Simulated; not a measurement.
# TaN: geometry relaxation

- system: TaN (P-6m2, 2 atoms in the cell)
- method: DFT LDA, scalar-relativistic, plane waves, PAW, no spin polarisation

The structure derives from an entry of the Crystallography Open Database. It belongs to a series of runs on one base structure; here: relaxed at -1 GPa. Figures and captions count atoms from 1; the log counts them from 0 in places.

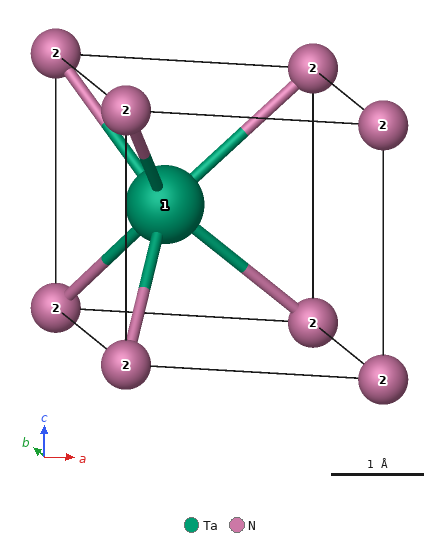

The starting structure (ball-and-stick view of the cell of the calculation, seen slightly off an axis; atoms are numbered from 1 in the order of the input).

## Input
```yaml
crystal:
  lattice:
    - [2.9068983737, 0.0, 0.0]
    - [-1.4534491869, 2.5174478378, 0.0]
    - [0.0, 0.0, 2.8508655691]
  atoms:
    - { symbol: Ta, position: [0.3333333333, 0.6666666667, 0.5] }
    - { symbol: "N", position: [0.0, 0.0, 0.0] }
basis:
  ecutwfc: 420
kpoints:
  mp_grid: { grid: [18, 18, 14] }
hamiltonian:
  xc: lda
scf:
  occupations: { method: fermi_dirac, width: 0.15 }
output:
  forces: true
  stress: true
  eigenvalues: true
relax:
  adjacent_minimum: "off"
  f_tol: 0.001
  max_steps: 60
  cell: { stress_tol: 0.02, p_target: -1.0 }
```

Launch command:
```bash
dft run input.yaml --threads 1 --pin off --max-ram 3072MiB --backend cpu --events-out ev --progress --plain --runs-dir out
```

## Output
```
Engine: dft, x86_64-unknown-linux-gnu
Pseudopotentials: kind: paw
Pseudopotential: Ta, paw, valence charge 13, recommended cutoff 420 eV (normal), Ta.paw
Pseudopotential: N, paw, valence charge 5, recommended cutoff 420 eV (normal), N.paw
Functional definition: SPW92
  exchange = slater_x
  correlation = pw_c
Crystal: 2 atoms, lattice volume = 20.863 Å³
Basis set: ecut = 420 eV, 405 PW (Γ)
Bands: 13, of which v1, the nominal top of the filled ones, is band 9 counted from 1 (8 counted from 0)
Symmetry: 12 space group operations
Space group: P-6m2 (ITA 187), of the structure as read, at distance tolerance 2.8e-5 Å
k-points: 296 of 4536 (time reversal used)
Non-local potential: Ta, projectors of the file, l = 0: 3, l = 1: 2, l = 2: 2, l = 3: 1
Non-local potential: N, projectors of the file, l = 0: 2, l = 1: 2, l = 2: 1
PAW form: soft (Blöchl's): semilocal exchange-correlation on the pseudo side does not see the compensation charge
PAW frozen core: Ta, regenerated for the run's functional, and the local potential with it (the file was generated under x = pbe(κ = 0.804, μ = 0.2195149727645171), c = pbe(β = 0.06672455060314922))
PAW frozen core: N, regenerated for the run's functional, and the local potential with it (the file was generated under x = pbe(κ = 0.804, μ = 0.2195149727645171), c = pbe(β = 0.06672455060314922))
PAW one-centre angular grid: Ta, 590 points (default); XC on 64 Gauss nodes
PAW one-centre angular grid: N, 110 points (default); XC on 64 Gauss nodes
Initial density: superposition of atomic densities (neutral atoms: chi_scale 0, normalization atom), corrected by the library's trained network
Initial wavefunctions: pseudopotential atomic-orbital guess
Functional: x = slater, c = lda
SCF iter   1: F=—  HF=-10059.291958 eV  |F-HF|=—  |Δ(HF+E_count)|=         —  Δρ=1.62e-2  dr2=5.80e-2  ethr=1.77e-3  ⟨swp⟩=5.4  Hψ=19160  notcnv=0
preconditioner: auto → none  [metal: Δε(μ)=0.077 eV  Ē_g=11.183 eV  σ=0.150 eV  W_gap=0.13  n_scr=8 (ndim 8)  ℏωp=25.7 eV  f_vac=0.000  D(μ)=0.12/eV (n_scr^D=0)  sad-step TF]
SCF iter   2: F=—  HF=-10059.286004 eV  |F-HF|=—  |Δ(HF+E_count)|=   5.95e-3  Δρ=1.07e-2  dr2=2.87e-2  ethr=3.22e-4  ⟨swp⟩=1.0  Hψ=6216  notcnv=0
SCF iter   3: F=—  HF=-10059.279079 eV  |F-HF|=—  |Δ(HF+E_count)|=   6.92e-3  Δρ=1.38e-3  dr2=1.87e-4  ethr=1.59e-4  ⟨swp⟩=2.4  Hψ=5074  notcnv=0
SCF iter   4: F=—  HF=-10059.279000 eV  |F-HF|=—  |Δ(HF+E_count)|=   7.90e-5  Δρ=3.01e-4  dr2=9.51e-6  ethr=1.04e-6  ⟨swp⟩=2.1  Hψ=6303  notcnv=0
SCF iter   5: F=—  HF=-10059.278996 eV  |F-HF|=—  |Δ(HF+E_count)|=   4.23e-6  Δρ=2.74e-5  dr2=7.65e-8  ethr=5.29e-8  ⟨swp⟩=3.0  Hψ=6451  notcnv=0
SCF iter   6: F=-10059.278996 eV  HF=-10059.278996 eV  |F-HF|=8.73e-11  |Δ(HF+E_count)|=   2.83e-8  Δρ=4.13e-6  dr2=1.07e-9  ethr=4.25e-10  ⟨swp⟩=3.1  Hψ=15305  notcnv=0
SCF 1 converged in 6 iterations: F = -10059.278996 eV  dr2 = 1.07e-9
  greatest PAW one-centre occupation: 1.000 electrons in one spin orbital (limit 2), on the Ta atom at site 0 (counted from 0), in its partial waves of l = 0
relax step   1: F+E_penalty+E_count = -10059.27899616 eV  Δ(F+E_penalty+E_count) = +0.000e0 eV  max|allowed force component| = 5.551e-17 eV/Å  Δτ_max = 0.0000 Å  P = +0.003 GPa  Ω = 20.863 Å³  (6 SCF iters, dr2 threshold 1.00e-7 eV, accepted)
Crystal: 2 atoms, lattice volume = 20.949 Å³
Initial density: handed on by an earlier stage of this run
Initial wavefunctions: those handed on with the density
iter 1 solved again at ethr=4.14e-7 eV; its pass at ethr=3.10e-3 eV (dr2=7.45e-5 eV) is discarded
SCF iter   1: F=—  HF=-10059.278221 eV  |F-HF|=—  |Δ(HF+E_count)|=         —  Δρ=6.32e-4  dr2=7.11e-5  ethr=4.14e-7  ⟨swp⟩=2.0  Hψ=23371  notcnv=0
preconditioner: auto → none  [metal: Δε(μ)=0.068 eV  Ē_g=11.244 eV  σ=0.150 eV  W_gap=0.11  n_scr=8 (ndim 8)  ℏωp=25.7 eV  f_vac=0.000  D(μ)=0.12/eV (n_scr^D=0)]
SCF iter   2: F=—  HF=-10059.278201 eV  |F-HF|=—  |Δ(HF+E_count)|=   1.98e-5  Δρ=1.64e-4  dr2=4.48e-6  ethr=3.95e-7  ⟨swp⟩=2.0  Hψ=5127  notcnv=0
iter 3 did not close the SCF: its close was put off for the readings that it lacked (scf_convergence_deferred on its scf_iter line)
SCF iter   3: F=-10059.278201 eV  HF=-10059.278201 eV  |F-HF|=4.35e-8  |Δ(HF+E_count)|=   5.11e-7  Δρ=3.52e-5  dr2=1.24e-7  ethr=2.49e-8  ⟨swp⟩=2.0  Hψ=5069  notcnv=0
iter 4 did not close the SCF: its close was put off for the readings that it lacked (scf_convergence_deferred on its scf_iter line)
SCF iter   4: F=-10059.278201 eV  HF=-10059.278201 eV  |F-HF|=3.03e-9  |Δ(HF+E_count)|=   6.44e-8  Δρ=4.63e-6  dr2=3.93e-9  ethr=6.88e-10  ⟨swp⟩=2.4  Hψ=5781  notcnv=0
iter 5 did not close the SCF: its close was put off for the readings that it lacked (scf_convergence_deferred on its scf_iter line)
SCF iter   5: F=-10059.278201 eV  HF=-10059.278201 eV  |F-HF|=1.58e-10  |Δ(HF+E_count)|=   1.72e-9  Δρ=1.08e-6  dr2=2.18e-10  ethr=2.19e-11  ⟨swp⟩=2.1  Hψ=6257  notcnv=0
SCF iter   6: F=-10059.278201 eV  HF=-10059.278201 eV  |F-HF|=9.09e-12  |Δ(HF+E_count)|=  8.91e-11  Δρ=1.76e-7  dr2=5.82e-12  ethr=1.21e-12  ⟨swp⟩=1.0  Hψ=11509  notcnv=0
SCF 2 converged in 6 iterations: F = -10059.278201 eV  dr2 = 5.82e-12
relax step   2: F+E_penalty+E_count = -10059.27820097 eV  Δ(F+E_penalty+E_count) = +7.952e-4 eV  max|allowed force component| = 1.480e-16 eV/Å  Δτ_max = 0.0000 Å  P = -1.549 GPa  Ω = 20.949 Å³  energy of the carried Pulay correction = -3.238e-4 eV  (6 SCF iters, dr2 threshold 2.00e-7 eV, accepted)
Crystal: 2 atoms, lattice volume = 20.919 Å³
iter 1 solved again at ethr=6.91e-8 eV; its pass at ethr=3.10e-3 eV (dr2=1.24e-5 eV) is discarded
SCF iter   1: F=—  HF=-10059.278612 eV  |F-HF|=—  |Δ(HF+E_count)|=         —  Δρ=2.85e-4  dr2=1.53e-5  ethr=6.91e-8  ⟨swp⟩=2.0  Hψ=23377  notcnv=0
preconditioner: auto → none  [metal: Δε(μ)=0.070 eV  Ē_g=11.257 eV  σ=0.150 eV  W_gap=0.12  n_scr=8 (ndim 8)  ℏωp=25.7 eV  f_vac=0.000  D(μ)=0.12/eV (n_scr^D=0)]
SCF iter   2: F=—  HF=-10059.278607 eV  |F-HF|=—  |Δ(HF+E_count)|=   5.25e-6  Δρ=8.11e-5  dr2=9.15e-7  ethr=6.91e-8  ⟨swp⟩=2.3  Hψ=5553  notcnv=0
iter 3 did not close the SCF: its close was put off for the readings that it lacked (scf_convergence_deferred on its scf_iter line)
SCF iter   3: F=-10059.278607 eV  HF=-10059.278607 eV  |F-HF|=6.25e-9  |Δ(HF+E_count)|=   1.99e-7  Δρ=1.78e-5  dr2=2.40e-8  ethr=5.08e-9  ⟨swp⟩=2.2  Hψ=5238  notcnv=0
iter 4 did not close the SCF: its close was put off for the readings that it lacked (scf_convergence_deferred on its scf_iter line)
SCF iter   4: F=-10059.278607 eV  HF=-10059.278607 eV  |F-HF|=1.95e-10  |Δ(HF+E_count)|=   8.57e-9  Δρ=1.65e-6  dr2=3.42e-10  ethr=1.34e-10  ⟨swp⟩=2.2  Hψ=5185  notcnv=0
iter 5 did not close the SCF: its close was put off for the readings that it lacked (scf_convergence_deferred on its scf_iter line)
SCF iter   5: F=-10059.278607 eV  HF=-10059.278607 eV  |F-HF|=5.46e-12  |Δ(HF+E_count)|=  1.06e-10  Δρ=1.74e-7  dr2=4.22e-12  ethr=1.90e-12  ⟨swp⟩=2.1  Hψ=5785  notcnv=0
SCF iter   6: F=-10059.278607 eV  HF=-10059.278607 eV  |F-HF|=3.64e-12  |Δ(HF+E_count)|=  1.82e-12  Δρ=3.15e-8  dr2=8.13e-14  ethr=1.00e-12  ⟨swp⟩=1.0  Hψ=8880  notcnv=0
SCF 3 converged in 6 iterations: F = -10059.278607 eV  dr2 = 8.13e-14
relax step   3: F+E_penalty+E_count = -10059.27860691 eV  Δ(F+E_penalty+E_count) = -4.059e-4 eV  max|allowed force component| = 9.252e-17 eV/Å  Δτ_max = 0.0000 Å  P = -1.031 GPa  Ω = 20.919 Å³  energy of the carried Pulay correction = -2.088e-4 eV  (6 SCF iters, dr2 threshold 2.00e-7 eV, accepted)
Crystal: 2 atoms, lattice volume = 20.917 Å³
iter 1 solved again at ethr=6.58e-10 eV; its pass at ethr=3.10e-3 eV (dr2=1.18e-7 eV) is discarded
SCF iter   1: F=—  HF=-10059.278621 eV  |F-HF|=—  |Δ(HF+E_count)|=         —  Δρ=2.80e-5  dr2=1.58e-7  ethr=6.58e-10  ⟨swp⟩=2.1  Hψ=23394  notcnv=0
iter 2 did not close the SCF: its close was put off for the readings that it lacked (scf_convergence_deferred on its scf_iter line)
SCF iter   2: F=-10059.278621 eV  HF=-10059.278621 eV  |F-HF|=5.25e-9  |Δ(HF+E_count)|=   5.98e-8  Δρ=8.34e-6  dr2=9.64e-9  ethr=6.58e-10  ⟨swp⟩=2.7  Hψ=5892  notcnv=0
iter 3 did not close the SCF: its close was put off for the readings that it lacked (scf_convergence_deferred on its scf_iter line)
SCF iter   3: F=-10059.278621 eV  HF=-10059.278621 eV  |F-HF|=3.64e-11  |Δ(HF+E_count)|=   2.74e-9  Δρ=1.75e-6  dr2=1.79e-10  ethr=5.36e-11  ⟨swp⟩=2.3  Hψ=5275  notcnv=0
iter 4 did not close the SCF: its close was put off for the readings that it lacked (scf_convergence_deferred on its scf_iter line)
SCF iter   4: F=-10059.278621 eV  HF=-10059.278621 eV  |F-HF|=3.64e-12  |Δ(HF+E_count)|=  6.18e-11  Δρ=1.45e-7  dr2=1.84e-12  ethr=1.00e-12  ⟨swp⟩=2.3  Hψ=5750  notcnv=0
iter 5 did not close the SCF: its close was put off for the readings that it lacked (scf_convergence_deferred on its scf_iter line)
SCF iter   5: F=-10059.278621 eV  HF=-10059.278621 eV  |F-HF|=0.00e0  |Δ(HF+E_count)|=  1.82e-12  Δρ=1.44e-8  dr2=2.15e-14  ethr=1.00e-12  ⟨swp⟩=1.0  Hψ=3848  notcnv=0
SCF iter   6: F=-10059.278621 eV  HF=-10059.278621 eV  |F-HF|=3.64e-12  |Δ(HF+E_count)|=  3.64e-12  Δρ=5.52e-9  dr2=4.86e-15  ethr=1.00e-12  ⟨swp⟩=1.0  Hψ=8880  notcnv=0
SCF 4 converged in 6 iterations: F = -10059.278621 eV  dr2 = 4.86e-15
relax step   4: F+E_penalty+E_count = -10059.27862127 eV  Δ(F+E_penalty+E_count) = -1.437e-5 eV  max|allowed force component| = 7.401e-17 eV/Å  Δτ_max = 0.0000 Å  P = -1.001 GPa  Ω = 20.917 Å³  energy of the carried Pulay correction = -2.039e-4 eV  (6 SCF iters, dr2 threshold 3.05e-8 eV, accepted)
Initial wavefunctions: pseudopotential atomic-orbital guess (no wavefunctions were taken with the density)
iter 1 solved again at ethr=1.07e-7 eV; its pass at ethr=3.10e-3 eV (dr2=1.92e-5 eV) is discarded
SCF iter   1: F=—  HF=-10059.278836 eV  |F-HF|=—  |Δ(HF+E_count)|=         —  Δρ=1.83e-5  dr2=1.13e-8  ethr=1.07e-7  ⟨swp⟩=3.1  Hψ=30494  notcnv=0
SCF iter   2: F=—  HF=-10059.278836 eV  |F-HF|=—  |Δ(HF+E_count)|=   1.35e-7  Δρ=8.41e-6  dr2=1.89e-9  ethr=6.27e-11  ⟨swp⟩=2.8  Hψ=6969  notcnv=0
SCF iter   3: F=—  HF=-10059.278836 eV  |F-HF|=—  |Δ(HF+E_count)|=  9.40e-10  Δρ=1.23e-6  dr2=8.09e-11  ethr=1.05e-11  ⟨swp⟩=2.3  Hψ=5738  notcnv=0
iter 4 did not close the SCF: its close was put off for the readings that it lacked (scf_convergence_deferred on its scf_iter line)
SCF iter   4: F=-10059.278836 eV  HF=-10059.278836 eV  |F-HF|=9.09e-12  |Δ(HF+E_count)|=  9.09e-12  Δρ=2.17e-7  dr2=2.31e-12  ethr=1.00e-12  ⟨swp⟩=2.1  Hψ=4807  notcnv=0
iter 5 did not close the SCF: its close was put off for the readings that it lacked (scf_convergence_deferred on its scf_iter line)
SCF iter   5: F=-10059.278836 eV  HF=-10059.278836 eV  |F-HF|=5.46e-12  |Δ(HF+E_count)|=  7.28e-12  Δρ=1.51e-8  dr2=2.25e-14  ethr=1.00e-12  ⟨swp⟩=1.0  Hψ=3848  notcnv=0
iter 6 did not close the SCF: its close was put off for the readings that it lacked (scf_convergence_deferred on its scf_iter line)
SCF iter   6: F=-10059.278836 eV  HF=-10059.278836 eV  |F-HF|=3.64e-12  |Δ(HF+E_count)|=  7.28e-12  Δρ=3.65e-9  dr2=1.08e-15  ethr=1.00e-12  ⟨swp⟩=1.0  Hψ=3848  notcnv=0
iter 7 did not close the SCF: its close was put off for the readings that it lacked (scf_convergence_deferred on its scf_iter line)
SCF iter   7: F=-10059.278836 eV  HF=-10059.278836 eV  |F-HF|=1.82e-12  |Δ(HF+E_count)|=  3.64e-12  Δρ=7.07e-10  dr2=1.12e-16  ethr=1.00e-12  ⟨swp⟩=1.0  Hψ=3848  notcnv=0
SCF iter   8: F=-10059.278836 eV  HF=-10059.278836 eV  |F-HF|=1.82e-12  |Δ(HF+E_count)|=    0.00e0  Δρ=1.09e-10  dr2=2.28e-18  ethr=1.00e-12  ⟨swp⟩=2.1  Hψ=10311  notcnv=0
SCF 5 converged in 8 iterations: F = -10059.278836 eV  dr2 = 2.28e-18
relax step   5: F+E_penalty+E_count = -10059.27883582 eV  Δ(F+E_penalty+E_count) = -2.145e-4 eV  max|allowed force component| = 3.701e-17 eV/Å  Δτ_max = 0.0000 Å  P = -0.987 GPa  Ω = 20.917 Å³  stress off target by 1.45e-2 GPa  SCF on the basis re-selected at this cell (its energy is not comparable with the rows above)  (8 SCF iters)
```

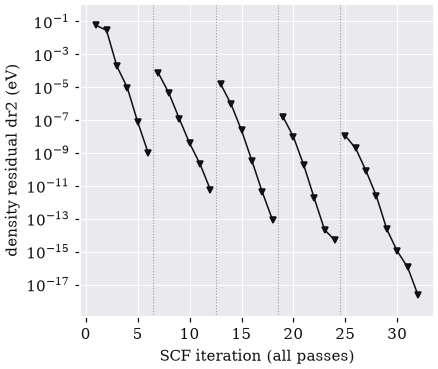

Convergence of the self-consistent field: density residual dr2 against the SCF iteration. The dotted lines part the SCF passes of the relaxation: geometry steps, rejected trials and re-solves on a re-selected basis. The 5 passes take 6 to 8 iterations each, 32 in all.

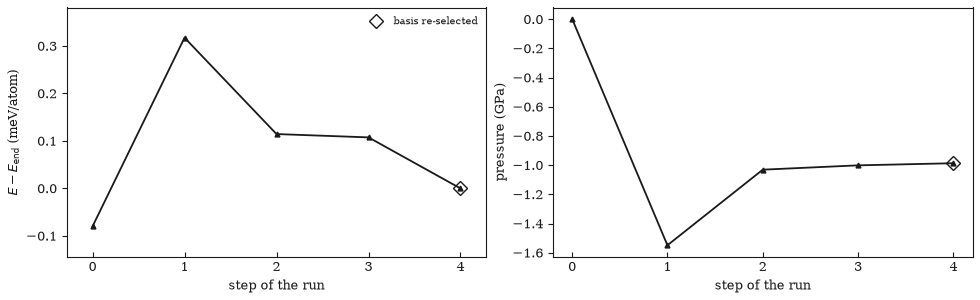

Progress of the relaxation, step by step (the first geometry is step 0 here and step 1 in the log). No atom moves by more than 0.005 Å relative to the cell. The energy rises by 0.2 meV per atom in 3 geometry steps. With the target pressure of -1 GPa, the enthalpy E + pV changes by +0.0 meV per atom. All forces vanish by symmetry, so only the cell relaxes. The pressure goes from 0.00 to −0.99 GPa. A last SCF at the same geometry on a re-selected plane-wave basis shifts the energy by −0.1 meV per atom.

```
basis re-selected at this cell: Δ(F+E_penalty+E_count) = -2.145e-4 eV, ΔP = +0.015 GPa vs the last step (what re-selecting the basis moved, of the pressure what is left beyond the Pulay correction that the steps carried, after the strain that the cell walked since its last selection, with what the two solves' SCF thresholds leave and, on support functions, any second-order correction that the steps lacked; it is no measure of the basis error at this ecutwfc). This SCF's stress stands 1.45e-2 GPa from its target on what of the cell is left free (relax.cell.stress_tol is 2.00e-2 GPa) and its largest allowed force component is 3.70e-17 eV/Å (relax.f_tol is 1.00e-3 eV/Å): within both
SCF converged after 8 iterations
Free energy (F): -10059.278836 eV
Harris-Foulkes:  -10059.278836 eV  (|F-HF|=1.82e-12)
Internal energy: -10059.268299 eV  (E = F + TS)
E sigma→0 (E₀):  -10059.273567 eV
Entropy (-TS):   -0.010537 eV (-5.268 meV/atom)
Fermi energy:    20.574543 eV
--- Per-component energies (eV) ---
  E_band       = -46.243438
  E_kinetic    = 501.500818
  E_local      = -589.931204  (includes V_loc(G=0)·N_el)
  E_nonlocal   = 67.237897
  E_hartree    = 198.470331
  E_xc         = -278.442347
  E_vxc        = -282.794572  (∫ρ·V_xc dr)
  E_paw        = -8267.701483  (= ΣΔE_a)
  E_vpaw       = -139.197259  (= ΣTr[D̂ρ^β])
  E_aug_tail   = 0.000220  (compensation charges beyond the density's cutoff)
  E_ewald      = -1690.741477
  E_core_change = 0.338947  (= ΣΔE_core)
  E_smearing   = -0.010537  (= −TS)
  E_closure    = 0.000000  (closes the sum)
  Σ components = -10059.278836   (vs F -10059.278836, Δ=0.00e0)
--- Forces (eV/Å), atoms counted from 1 ---
  atom   1  Ta     0.00000000    -0.00000000     0.00000000
  atom   2  N      0.00000000    -0.00000000     0.00000000
  max |Σ_I F_I| component: 2.22e-16 eV/Å
--- Stress (GPa, compression-positive) ---
       -0.985469      -0.000000       0.000000
        0.000000      -0.985469       0.000000
        0.000000       0.000000      -0.988816
  P = ⅓ Tr σ = -0.9866 GPa (-9.866 kbar)
--- Band table (eV; the first three rows and the last of 296) ---
  k-point 0: bands = ["-47.7728", "-14.1130", "-13.8380", "-13.8380", "2.7647", "15.8424", "15.8424", "16.2056", "17.6065", "23.0693", "24.2408", "24.2408", "24.6480"]
  k-point 1: bands = ["-47.7699", "-14.1690", "-13.8335", "-13.8335", "2.8790", "15.8270", "15.8863", "15.8863", "17.9250", "23.2500", "23.4756", "23.4756", "25.2165"]
  k-point 2: bands = ["-47.7618", "-14.3230", "-13.8208", "-13.8208", "3.2060", "15.0024", "16.0105", "16.0105", "18.6439", "22.5231", "22.5231", "23.7295", "25.5733"]
  k-point 295: bands = ["-47.6179", "-14.8147", "-14.5235", "-14.4417", "4.8832", "12.0485", "13.8919", "16.6598", "20.2277", "25.2590", "25.7915", "27.5003", "28.3271"]
--- Relaxed structure (4 steps of the walk, 4 accepted, 1 SCFs on fresh bases) ---
  F+E_penalty+E_count = -10059.27883582 eV   max|allowed force component| = 3.701e-17 eV/Å   (the final SCF, on the basis selected at the relaxed cell)
  cell:  # Å, volume = 20.9173 Å³
    - [2.9096091577349497, 2.8894463681649365e-11, 0.0]
    - [-1.4548045788924981, 2.519795445667863, 0.0]
    - [0.0, 0.0, 2.8530281456455535]
  atoms:
    - { symbol: Ta, position: [0.33333333333333337, 0.6666666666666667, 0.5] }
    - { symbol: N, position: [0.0, -2.775557561562892e-17, 0.0] }
```

## Trajectory as extended XYZ (Å, eV, eV/Å), 5 frames, from step=1 to step=5
```
2
Lattice="2.9069 0.0000 0.0000 -1.4534 2.5174 0.0000 0.0000 0.0000 2.8509" Properties=species:S:1:pos:R:3:forces:R:3 step=1 energy=-10059.27900 pressure_GPa=0.00
Ta    0.0000    1.6783    1.4254    0.0000   0.0000   0.0000
N     0.0000    0.0000    0.0000    0.0000   0.0000   0.0000
2
Lattice="2.9123 0.0000 0.0000 -1.4562 2.5222 0.0000 0.0000 0.0000 2.8520" Properties=species:S:1:pos:R:3:forces:R:3 step=2 energy=-10059.27820 pressure_GPa=-1.55
Ta    0.0000    1.6814    1.4260    0.0000   0.0000   0.0000
N     0.0000    0.0000    0.0000    0.0000   0.0000   0.0000
2
Lattice="2.9095 0.0000 0.0000 -1.4548 2.5197 0.0000 0.0000 0.0000 2.8534" Properties=species:S:1:pos:R:3:forces:R:3 step=3 energy=-10059.27861 pressure_GPa=-1.03
Ta    0.0000    1.6798    1.4267    0.0000   0.0000   0.0000
N     0.0000    0.0000    0.0000    0.0000   0.0000   0.0000
2
Lattice="2.9096 0.0000 0.0000 -1.4548 2.5198 0.0000 0.0000 0.0000 2.8530" Properties=species:S:1:pos:R:3:forces:R:3 step=4 energy=-10059.27862 pressure_GPa=-1.00
Ta    0.0000    1.6799    1.4265    0.0000   0.0000   0.0000
N     0.0000    0.0000    0.0000    0.0000   0.0000   0.0000
2
Lattice="2.9096 0.0000 0.0000 -1.4548 2.5198 0.0000 0.0000 0.0000 2.8530" Properties=species:S:1:pos:R:3:forces:R:3 step=5 energy=-10059.27884 pressure_GPa=-0.99
Ta    0.0000    1.6799    1.4265    0.0000   0.0000   0.0000
N     0.0000    0.0000    0.0000    0.0000   0.0000   0.0000
```

## Results in brief

- outcome: converged
- space group (tolerance 0.01 Å): P-6m2 (187)
- electrons treated: 18
- free energy: −10059.2788 eV
- Fermi energy: 20.575 eV
- gap on the k-point mesh: none (metallic)
- pressure: −0.99 GPa
- final volume: 20.92 Å³
- largest force (length of the vector) at the end: under 0.001 eV/Å
- final cell: a = 2.910 Å, b = 2.910 Å, c = 2.853 Å, α = 90.00°, β = 90.00°, γ = 120.00°
- hardware: 1 thread of AMD EPYC (Zen 3), 189 GiB of memory available, shared host
- wall time: 61 s
- peak memory: 0.42 GiB

## Remarks

Results for this metal are sensitive to the k-point mesh. Spin–orbit coupling is left out, which matters for Ta.
